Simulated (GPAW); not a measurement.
# Cost against accuracy in the optics of NaI

Aim: to see which settings the spectrum of NaI depends on, and what each costs.

Calculated with GPAW 26.7.0; DFT, LDA, plane-wave PAW (GPAW data sets), scalar-relativistic, RPA, optical limit.

## 1. Set-up

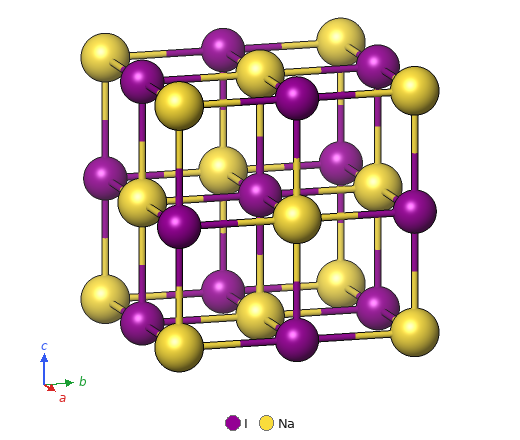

Start, viewed slightly off an axis; iodine purple, sodium yellow. This picture shows the conventional cell, with its axes. Some periodic images of atoms are drawn too.

## 2. Ground state

First the ground state: is it a metal or has it a gap?

This step: DFT, LDA, plane-wave PAW (GPAW data sets), scalar-relativistic, ground state (GPAW 26.7.0).

File gs.py:

```python
from ase import Atoms
from ase.dft.bandgap import bandgap
from gpaw import GPAW, PW, FermiDirac

atoms = Atoms(['I', 'Na'],
              cell=[[0.000000000000, 3.236400000000, 3.236400000000],
                    [3.236400000000, 0.000000000000, 3.236400000000],
                    [3.236400000000, 3.236400000000, 0.000000000000]],
              scaled_positions=[[0.500000000000, 0.500000000000, 0.500000000000],
                                [0.000000000000, 0.000000000000, 0.000000000000]],
              pbc=[True, True, True])
atoms.calc = GPAW(mode=PW(450), xc='LDA', kpts={'size': (6, 6, 6), 'gamma': True},
                  occupations=FermiDirac(0.05), maxiter=150, txt='gs.txt')
print('energy (eV)', atoms.get_potential_energy())
print('Fermi level (eV)', atoms.calc.get_fermi_level())
print('valence electrons', atoms.calc.get_number_of_electrons())
print('gap (eV)', bandgap(atoms.calc, output=None)[0])
print('direct gap (eV)', bandgap(atoms.calc, direct=True, output=None)[0])
atoms.calc.write('gs.gpw')
```

Launch:

```sh
> OMP_NUM_THREADS=1 python gs.py
```

Numbers of over 12 decimals in the logs are rounded to 6 here.

The program printed:

```text
__  _  _
 | _ |_)|_||  |
 |__||  | ||/\| - 26.7.0

Versions:
  Python: 3.12.14
  ASE:    3.29.0
  Numpy:  2.5.5
  Scipy:  1.18.1
  Libxc:  7.0.0

Input parameters:
  mode=PW(ecut=450.000000),
  kpts=MonkhorstPack(size=(6, 6, 6), gamma=True),
  maxiter=150,
  occupations=Occupations(name='fermi-dirac', width=0.05, fixmagmom=False),
  xc=XC(name='LDA')

Diagonalizing LCAO Hamiltonian
Converting LCAO to pw mode

[...]
|          1 |       -21.962 |     2.000 |
|          2 |       -21.962 |     2.000 |
[...]
|          9 |        11.857 |     0.000 |
|         10 |        11.857 |     0.000 |

Gap: 3.345 eV
Transition (v -> c):
  (s=0, k=0, n=6, [0.00, 0.00, 0.00]) -> (s=0, k=0, n=7, [0.00, 0.00, 0.00])
No difference between direct/indirect transitions

--- standard output ---
energy (eV) -5.994049
Fermi level (eV) 2.009556
valence electrons 14.0
gap (eV) 3.344700
direct gap (eV) 3.344700
[key lines of the parts left out:]
Converged in 7 steps
Free energy:      -5.994049
dipole moment: (-6.095235, -6.095235, -6.095235)  # |e|*Ang
```

The job ended after 5.5 s (1 thread of Arm Neoverse V1, shared host; peak memory 0.13 GiB).

This step gave:

- energy: -5.994 eV
- Fermi energy: 2.010 eV
- gap on the k-mesh: 3.345 eV
- direct gap on the mesh: 3.345 eV
- electrons: 14

There is a gap, 3.34 eV on this mesh (points off the mesh can give less), so no carriers' term is needed.

## 3. Bands for the response

The response needs many more empty bands than the density does.

This step: DFT, LDA, plane-wave PAW (GPAW data sets), scalar-relativistic, bands at fixed density (GPAW 26.7.0).

File nscf.py:

```python
from ase.dft.bandgap import bandgap
from gpaw import GPAW, FermiDirac

calc = GPAW('gs.gpw').fixed_density(kpts={'size': (16, 16, 16), 'gamma': True}, nbands=47, convergence={'bands': 41},
                                    occupations=FermiDirac(0.001), txt='nscf.txt')
print('gap (eV)', bandgap(calc, output=None)[0])
print('direct gap (eV)', bandgap(calc, direct=True, output=None)[0])
print('top band over the Fermi level (eV)', min(calc.get_eigenvalues(kpt=k)[40] for k in range(len(calc.get_ibz_k_points()))) - calc.get_fermi_level())
calc.write('full.gpw', mode='all')
```

Launch:

```sh
> OMP_NUM_THREADS=1 python nscf.py
```

The program printed:

```text
Diagonalizing LCAO Hamiltonian
Converting LCAO to pw mode
convergence criteria:
- Maximum integral of absolute [eigenst]ate change: 4e-08 eV^2 / valence electron
maximum number of iterations: 150

SCF iterations
|iter     |      energy | eigst |  dens |
|iter:   1||             | +3.76 |       |
|iter:   2||             | +2.38 |       |
|iter:   3||             | +1.38 |       |
[...]
|iter:  12||             | -6.74 |       |
|iter:  13||             | -7.33 |       |
|iter:  14||             | -7.82c|       |
SCF steps: 14
  __  _  _
 | _ |_)|_||  |
 |__||  | ||/\| - 26.7.0

Versions:
  Python: 3.12.14
  ASE:    3.29.0
  Numpy:  2.5.5
  Scipy:  1.18.1
  Libxc:  7.0.0

Input parameters:
  mode=PW(ecut=450.000000),
  convergence={'bands': 41},
  gpts=array([24, 24, 24]),
  kpts=MonkhorstPack(size=(16, 16, 16), gamma=True),
  maxiter=150,
  nbands=47,
  occupations=Occupations(name='fermi-dirac', width=0.001, fixmagmom=False),
  parallel={},
  xc=XC(name='LDA')

--- standard output ---
gap (eV) 3.344700
direct gap (eV) 3.344700
top band over the Fermi level (eV) 30.764928
```

It took 4.4 min on 1 thread; peak memory 0.34 GiB.

## 4. Dielectric function, RPA

Transitions between filled and empty bands, summed over the zone, give the optical response, so mesh, band count and broadening shape it.

The induced potential is part of this response.

This step: DFT, LDA, plane-wave PAW (GPAW data sets), scalar-relativistic, RPA, optical limit (GPAW 26.7.0).

File df.py:

```python
from gpaw.response.df import DielectricFunction

df = DielectricFunction('full.gpw', frequencies={'type': 'nonlinear', 'domega0': 0.03, 'omega2': 8},
                        ecut=50,
                        eta=0.1,
                        nbands=41,
                        txt='df.txt')
for direction in ['x']:
    df.get_dielectric_function(xc='RPA', direction=direction, filename=f'df_{direction}.csv')
```

Launch:

```sh
> OMP_NUM_THREADS=1 python df.py
```

The program printed:

```text
Using integrator: PointIntegrator
NonLinearFrequencyDescriptor(from 0.000 to 58.501 eV, 485 points)
Nonperiodic BCs:  [False False False]
Using integrator: PointIntegrator
NonLinearFrequencyDescriptor(from 0.000 to 58.501 eV, 485 points)
Nonperiodic BCs:  [False False False]

Calculating chi0 body with:
    Ground state adapter containing:
    Number of spins: 1
    Number of kpoints: 4096
    Number of irreducible kpoints: 145
    Number of completely occupied states: 7
    Number of partially occupied states: 7

    Linear response parametrization:
    q_c: [0.0, 0.0, 0.0]
[...]
Calculating chi0 optical extensions with:
    Ground state adapter containing:
    Number of spins: 1
    Number of kpoints: 4096
    Number of irreducible kpoints: 145
    Number of completely occupied states: 7
    Number of partially occupied states: 7

    Linear response parametrization:
    Number of frequency points: 485
    Planewave cutoff: 50.0
    Number of bands: 41
    Number of planewaves: 59
    Broadening (eta): 0.1
Integrating chi0 head and wings.

Symmetries of q_c:
    Direct symmetries (Uq -> q): 48
    Indirect symmetries (TUq -> q): 0
In total 48 allowed symmetries.

145 groups of equivalent kpoints. 96.4599609375% reduction.

Integral kind: spectral function wings
```

It took 30 s on 1 thread; peak memory 0.29 GiB.

Numbers from this step:

| Property | Result |
| --- | --- |
| electronic dielectric constant ε∞, mean over x, y and z (by symmetry where fewer were run) | 3.191 |
| main peak of Im epsilon, first axis | 5.940 eV |
| centre of weight of the strongest loss peak in the window | 13.54 eV |

The Im ε, E ∥ x has structure finer than the step of the table below, so its rows give means over 2 eV, whole bins alone (the curve runs from 0 to 19.9 eV). Peaks (eV: height): 5.9: 5.67, 7.4: 3.72.

Values under the direct gap are tails of Lorentzian lines. Im ε, E ∥ x against photon energy; means over each step:

```tsv
photon energy (eV)	Im ε, E ∥ x
2	0.0322
4	0.814
6	3.98
8	3.30
10	1.94
12	0.781
14	0.509
16	0.531
18	0.395
```

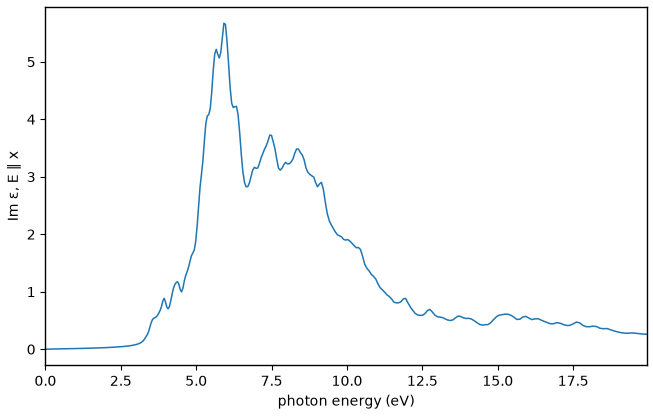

Im ε, E ∥ x, plotted against photon energy.

## 5. Tetrahedron sum

Another way to do the sum over the zone.

df.py, as its differences from that of step 4:

```diff
@@ -6,2 +6,3 @@
                         nbands=41,
+                        integrationmode='tetrahedron integration',
                         txt='df.txt')
```

Launch:

```sh
> OMP_NUM_THREADS=1 python df.py
```

The program printed:

```text
Using integrator: TetrahedronIntegrator
NonLinearFrequencyDescriptor(from 0.000 to 58.501 eV, 485 points)
Nonperiodic BCs:  [False False False]
Using integrator: TetrahedronIntegrator
NonLinearFrequencyDescriptor(from 0.000 to 58.501 eV, 485 points)
Nonperiodic BCs:  [False False False]

Calculating chi0 body with:
    Ground state adapter containing:
    Number of spins: 1
    Number of kpoints: 4096
    Number of irreducible kpoints: 145
    Number of completely occupied states: 7
    Number of partially occupied states: 7

    Linear response parametrization:
[...]
Calculating chi0 optical extensions with:
    Ground state adapter containing:
    Number of spins: 1
    Number of kpoints: 4096
    Number of irreducible kpoints: 145
    Number of completely occupied states: 7
    Number of partially occupied states: 7

    Linear response parametrization:
    Number of frequency points: 485
    Planewave cutoff: 50.0
    Number of bands: 41
    Number of planewaves: 59
    Broadening (eta): 0.1
Integrating chi0 head and wings.

Symmetries of q_c:
    Direct symmetries (Uq -> q): 48
    Indirect symmetries (TUq -> q): 0
In total 48 allowed symmetries.

145 groups of equivalent kpoints. 96.4599609375% reduction.
```

It took 34 s on 1 thread; peak memory 0.3 GiB.

This step gave:

| Property | Result |
| --- | --- |
| electronic dielectric constant ε∞, mean over x, y and z (by symmetry where fewer were run) | 3.187 |
| main peak of Im epsilon, first axis | 5.888 eV |
| centre of weight of the strongest loss peak in the window | 13.68 eV |

The tetrahedron sum gives smoother curves; where it departs from the point sum, at least one of the two isn't converged on this mesh.

The Im ε has structure finer than the step of the table below, so its rows give means over 2 eV, whole bins alone (the curve runs from 0 to 19.9 eV). Peaks (eV: height): base run 5.9: 5.67, 7.4: 3.72; tetrahedron sum 5.9: 5.57, 7.4: 3.74.

The runs together. Table of Im ε by photon energy; means over each step:

```tsv
photon energy (eV)	base run	tetrahedron sum
2	0.0322	0.0310
4	0.814	0.788
6	3.98	3.98
8	3.30	3.30
10	1.94	1.96
12	0.781	0.777
14	0.509	0.515
16	0.531	0.530
18	0.395	0.397
```

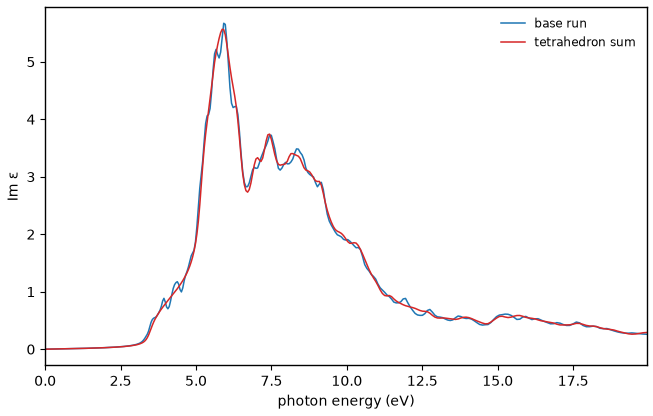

Im ε against photon energy.

ε∞ stays at 3.19, the main peak goes from 5.94 to 5.89 eV and the centre of weight of the strongest loss peak goes from 13.5 to 13.7 eV, at about the same cost with the bands' step included (this step alone took 34 s, against 30 s).

## 6. Broadening, 0.3 eV

Only the lines' width or shape changes, not the transitions.

df.py, as its differences from that of step 5:

```diff
@@ -4,5 +4,4 @@
                         ecut=50,
-                        eta=0.1,
+                        eta=0.3,
                         nbands=41,
-                        integrationmode='tetrahedron integration',
                         txt='df.txt')
```

Launch:

```sh
> OMP_NUM_THREADS=1 python df.py
```

The program printed:

```text
Using integrator: PointIntegrator
NonLinearFrequencyDescriptor(from 0.000 to 58.501 eV, 485 points)
Nonperiodic BCs:  [False False False]
Using integrator: PointIntegrator
NonLinearFrequencyDescriptor(from 0.000 to 58.501 eV, 485 points)
Nonperiodic BCs:  [False False False]

Calculating chi0 body with:
    Ground state adapter containing:
    Number of spins: 1
    Number of kpoints: 4096
    Number of irreducible kpoints: 145
    Number of completely occupied states: 7
    Number of partially occupied states: 7

    Linear response parametrization:
    q_c: [0.0, 0.0, 0.0]
[...]
Calculating chi0 optical extensions with:
    Ground state adapter containing:
    Number of spins: 1
    Number of kpoints: 4096
    Number of irreducible kpoints: 145
    Number of completely occupied states: 7
    Number of partially occupied states: 7

    Linear response parametrization:
    Number of frequency points: 485
    Planewave cutoff: 50.0
    Number of bands: 41
    Number of planewaves: 59
    Broadening (eta): 0.3
Integrating chi0 head and wings.

Symmetries of q_c:
    Direct symmetries (Uq -> q): 48
    Indirect symmetries (TUq -> q): 0
In total 48 allowed symmetries.

145 groups of equivalent kpoints. 96.4599609375% reduction.

Integral kind: spectral function wings
```

Elapsed: 29 s, on 1 thread; peak memory 0.29 GiB.

Read-outs, printed or worked out from the files:

```
main peak of Im epsilon, first axis                       : 5.895 eV
centre of weight of the strongest loss peak in the window : 14.04 eV
```

The Im ε has structure finer than the step of the table below, so its rows give means over 1 eV, whole bins alone (the curve runs from 0 to 19.9 eV). Peaks (eV: height): base run 5.9: 5.67, 7.4: 3.72; broadening, 0.3 eV 5.9: 4.42.

The runs together. Im ε against photon energy; means over each step:

```tsv
photon energy (eV)	base run	broadening, 0.3 eV
1	0.0110	0.0329
2	0.0283	0.0840
3	0.123	0.256
4	0.813	0.904
5	2.41	2.41
6	4.76	4.09
7	3.23	3.22
8	3.33	3.16
9	2.84	2.69
10	1.89	1.88
11	1.18	1.23
12	0.748	0.808
13	0.581	0.621
14	0.515	0.539
15	0.536	0.541
16	0.534	0.531
17	0.444	0.456
18	0.409	0.405
19	0.309	0.322
```

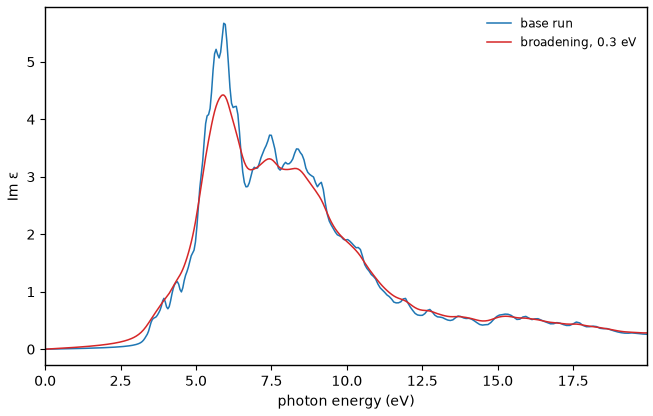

Im ε against photon energy.

ε∞ stays at 3.19, the main peak goes from 5.94 to 5.89 eV and the centre of weight of the strongest loss peak goes from 13.5 to 14.0 eV, at about the same cost with the bands' step included (this step alone took 29 s, against 30 s).

## 7. Local-field cutoff, 130 eV

Local fields come from the short-wavelength part of the response; the cutoff sets how many plane waves describe it.

df.py, as its differences from that of step 6:

```diff
@@ -3,4 +3,4 @@
 df = DielectricFunction('full.gpw', frequencies={'type': 'nonlinear', 'domega0': 0.03, 'omega2': 8},
-                        ecut=50,
-                        eta=0.3,
+                        ecut=130,
+                        eta=0.1,
                         nbands=41,
```

Launch:

```sh
> OMP_NUM_THREADS=1 python df.py
```

The program printed:

```text
Using integrator: PointIntegrator
NonLinearFrequencyDescriptor(from 0.000 to 58.501 eV, 485 points)
Nonperiodic BCs:  [False False False]
Using integrator: PointIntegrator
NonLinearFrequencyDescriptor(from 0.000 to 58.501 eV, 485 points)
Nonperiodic BCs:  [False False False]

Calculating chi0 body with:
    Ground state adapter containing:
    Number of spins: 1
    Number of kpoints: 4096
    Number of irreducible kpoints: 145
    Number of completely occupied states: 7
    Number of partially occupied states: 7

    Linear response parametrization:
    q_c: [0.0, 0.0, 0.0]
[...]
Calculating chi0 optical extensions with:
    Ground state adapter containing:
    Number of spins: 1
    Number of kpoints: 4096
    Number of irreducible kpoints: 145
    Number of completely occupied states: 7
    Number of partially occupied states: 7

    Linear response parametrization:
    Number of frequency points: 485
    Planewave cutoff: 130.0
    Number of bands: 41
    Number of planewaves: 259
    Broadening (eta): 0.1
Integrating chi0 head and wings.

Symmetries of q_c:
    Direct symmetries (Uq -> q): 48
    Indirect symmetries (TUq -> q): 0
In total 48 allowed symmetries.

145 groups of equivalent kpoints. 96.4599609375% reduction.

Integral kind: spectral function wings
```

The job ended after 52 s (1 thread; peak memory 1.7 GiB).

This step gave:

- electronic dielectric constant ε∞, mean over x, y and z (by symmetry where fewer were run): 3.184
- main peak of Im epsilon, first axis: 5.942 eV
- centre of weight of the strongest loss peak in the window: 13.52 eV

The Im ε has structure finer than the step of the table below, so its rows give means over 2 eV, whole bins alone (the curve runs from 0 to 19.9 eV). Peaks (eV: height): base run 5.9: 5.67, 7.4: 3.72; local-field cutoff, 130 eV 5.9: 5.65, 7.4: 3.72.

The runs together. Im ε against photon energy; means over each step:

```tsv
photon energy (eV)	base run	local-field cutoff, 130 eV
2	0.0322	0.0320
4	0.814	0.803
6	3.98	3.96
8	3.30	3.30
10	1.94	1.94
12	0.781	0.781
14	0.509	0.509
16	0.531	0.530
18	0.395	0.396
```

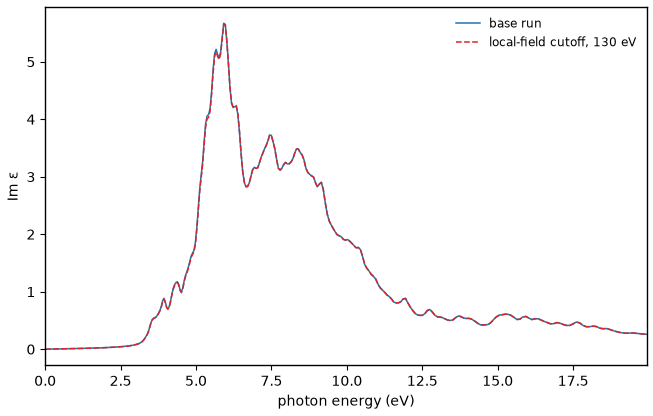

Im ε against photon energy.

ε∞ goes from 3.19 to 3.18, the main peak stays at 5.94 eV and the centre of weight of the strongest loss peak stays at 13.5 eV, at about the same cost with the bands' step included (this step alone took 52 s, against 30 s).

## 8. ALDA kernel

The adiabatic LDA kernel adds short-range exchange and correlation to the response; in crystals it binds no excitons.

This step: DFT, LDA, plane-wave PAW (GPAW data sets), scalar-relativistic, linear-response TDDFT with the ALDA kernel, optical limit (GPAW 26.7.0).

File df.py:

```python
from gpaw.response.df import DielectricFunction

df = DielectricFunction('full.gpw', frequencies={'type': 'nonlinear', 'domega0': 0.03, 'omega2': 8},
                        ecut=50,
                        eta=0.1,
                        nbands=41,
                        txt='df.txt')
for direction in ['x']:
    df.get_dielectric_function(xc='ALDA', direction=direction, filename=f'df_{direction}.csv')
```

Launch:

```sh
> OMP_NUM_THREADS=1 python df.py
```

The program printed:

```text
Using integrator: PointIntegrator
NonLinearFrequencyDescriptor(from 0.000 to 58.501 eV, 485 points)
Nonperiodic BCs:  [False False False]
Using integrator: PointIntegrator
NonLinearFrequencyDescriptor(from 0.000 to 58.501 eV, 485 points)
Nonperiodic BCs:  [False False False]

Calculating chi0 body with:
    Ground state adapter containing:
    Number of spins: 1
    Number of kpoints: 4096
    Number of irreducible kpoints: 145
    Number of completely occupied states: 7
    Number of partially occupied states: 7

    Linear response parametrization:
    q_c: [0.0, 0.0, 0.0]
[...]
Calculating chi0 optical extensions with:
    Ground state adapter containing:
    Number of spins: 1
    Number of kpoints: 4096
    Number of irreducible kpoints: 145
    Number of completely occupied states: 7
    Number of partially occupied states: 7

    Linear response parametrization:
    Number of frequency points: 485
    Planewave cutoff: 50.0
    Number of bands: 41
    Number of planewaves: 59
    Broadening (eta): 0.1
Integrating chi0 head and wings.

Symmetries of q_c:
    Direct symmetries (Uq -> q): 48
    Indirect symmetries (TUq -> q): 0
In total 48 allowed symmetries.

145 groups of equivalent kpoints. 96.4599609375% reduction.

Integral kind: spectral function wings
```

Elapsed: 31 s, on 1 thread; peak memory 0.65 GiB.

Numbers from this step:

- electronic dielectric constant ε∞, mean over x, y and z (by symmetry where fewer were run): 3.467
- main peak of Im epsilon, first axis: 5.612 eV
- centre of weight of the strongest loss peak in the window: 13.87 eV

The Im ε has structure finer than the step of the table below, so its rows give means over 1 eV, whole bins alone (the curve runs from 0 to 19.9 eV). Peaks (eV: height): base run 5.9: 5.67, 7.4: 3.72; ALDA kernel 5.6: 6.67, 7.4: 4.15.

The runs together. The Im ε by photon energy; means over each step:

```tsv
photon energy (eV)	base run	ALDA kernel
1	0.0110	0.0134
2	0.0283	0.0348
3	0.123	0.153
4	0.813	1.05
5	2.41	3.43
6	4.76	5.39
7	3.23	3.57
8	3.33	3.64
9	2.84	2.89
10	1.89	1.84
11	1.18	1.05
12	0.748	0.704
13	0.581	0.566
14	0.515	0.517
15	0.536	0.565
16	0.534	0.490
17	0.444	0.390
18	0.409	0.344
19	0.309	0.265
```

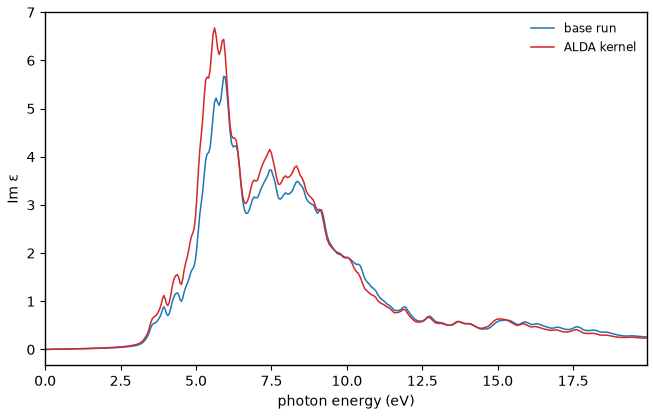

Im ε, plotted against photon energy.

ε∞ goes from 3.19 to 3.47, the main peak goes from 5.94 to 5.61 eV and the centre of weight of the strongest loss peak goes from 13.5 to 13.9 eV, at about the same cost with the bands' step included (this step alone took 31 s, against 30 s).

(Continued in part 2 of 2.)

[Machine, clock and banner lines and Python warnings are left out of the logs.]

[Logs are printed without paths, hosts, clocks, repeated set-up lines and the standing remarks that a program may print on its own settings, such as how far it seeks lower states.]

[Hosts, paths, dates, database ids (printed as entryN), source tags and the programs' standing remarks are cut or masked in the printed files.]
